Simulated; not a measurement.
FeCO₃

```
CELL_PARAMETERS angstrom
4.79431 0.00000 0.00000
-2.39716 4.15200 0.00000
0.00000 0.00000 15.83431
ATOMIC_POSITIONS crystal
Fe 0.33333 0.66667 0.16667
Fe 0.00000 0.00000 0.50000
Fe 0.66667 0.33333 0.83333
Fe 0.00000 0.00000 0.00000
Fe 0.66667 0.33333 0.33333
Fe 0.33333 0.66667 0.66667
C 0.66667 0.33333 0.08333
C 0.33333 0.66667 0.41667
C 0.00000 0.00000 0.75000
C 0.00000 0.00000 0.25000
C 0.66667 0.33333 0.58333
C 0.33333 0.66667 0.91667
O 0.93784 0.33333 0.08333
O 0.60451 0.66667 0.41667
O 0.27117 0.00000 0.75000
O 0.66667 0.60451 0.08333
O 0.33333 0.93784 0.41667
O 0.00000 0.27117 0.75000
O 0.39549 0.06216 0.08333
O 0.06216 0.39549 0.41667
O 0.72883 0.72883 0.75000
O 0.72883 0.00000 0.25000
O 0.39549 0.33333 0.58333
O 0.06216 0.66667 0.91667
O 0.00000 0.72883 0.25000
O 0.66667 0.06216 0.58333
O 0.33333 0.39549 0.91667
O 0.27117 0.27117 0.25000
O 0.93784 0.60451 0.58333
O 0.60451 0.93784 0.91667
```

Space group R-3c; changed on purpose from its base cell (volume × 1.06, shape and atoms relaxed); computed pressure about −5 GPa in this cell; spin-polarised.

The calculation used DFT PBE, scalar-relativistic, plane waves, PAW.

In a PAW calculation such maps are meaningful between the atoms, not at the nuclei.

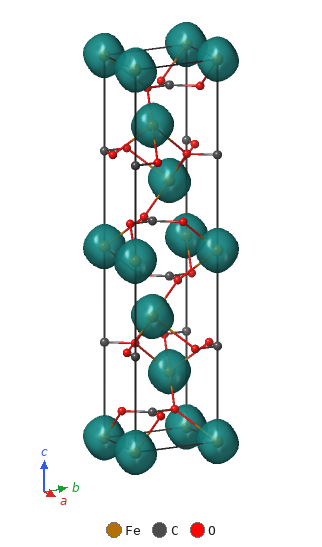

Figure 1. Isosurface of the magnetisation density (up minus down) at +0.2 e/Å³ (teal), seen slightly off an axis. Sticks mark near contacts.

Which atoms carry the moments, and with what signs?

The spin density sits on Fe: +3.5 μB (×6) in one cell of 30 atoms, with smaller moments on O (up to +0.06 μB): parallel moments (a ferromagnetic arrangement) in this solution. The cell of the calculation (10 atoms) carries 8.0 μB of net spin moment.

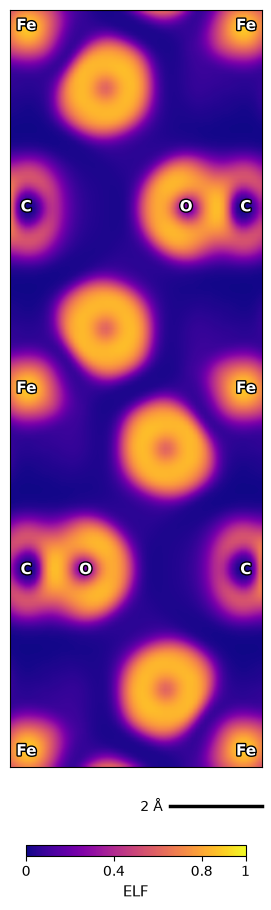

Figure 2. Electron localisation function on the (100) plane of the conventional cell.

Read the bonding off the picture.

The plane passes through Fe, C and O nuclei.
Atoms just off the plane (O, 0.3 Å away) can leave unmarked features too.
C–O (1.30 Å): the ELF peaks at about 0.85 between the atoms.
The features right at Fe lie inside the PAW spheres, where the map follows smoothed inner orbitals and isn't to be read closely.

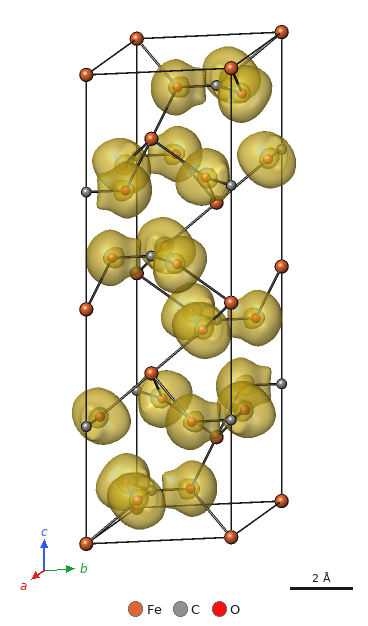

Figure 3. Isosurface of the electron localisation function at 0.65 (yellow), seen slightly off an axis. Core shells and regions of very low density are left out. Sticks mark near contacts.

Where are the electrons localised?

At this value the surface marks out 18 regions on O in which the atom's valence shell and bonds are merged, counted in one cell of 30 atoms. Any copies at cell faces, edges or corners count once.


 Fe–O (2.20 Å): the ELF peaks at about 0.85 in the valence shell of O, 0.7 Å from its nucleus, and is about 0.15 at the midpoint; no localised pair shows between them.

Metal or insulator at this level of theory?

It is metallic or semimetallic at this level of theory: no gap opens; semilocal functionals without U, or without the true magnetic order, often close the gap of such compounds.

Timing: the PBE fixed-volume relaxation behind this (10 atoms in its input) took 94 s on 4 threads (processor not recorded). The command was `dft run input.yaml --threads 4 --pin off --max-ram 10240MiB --backend cpu --events-out ev --progress --plain --runs-dir out`. The program was a development build.
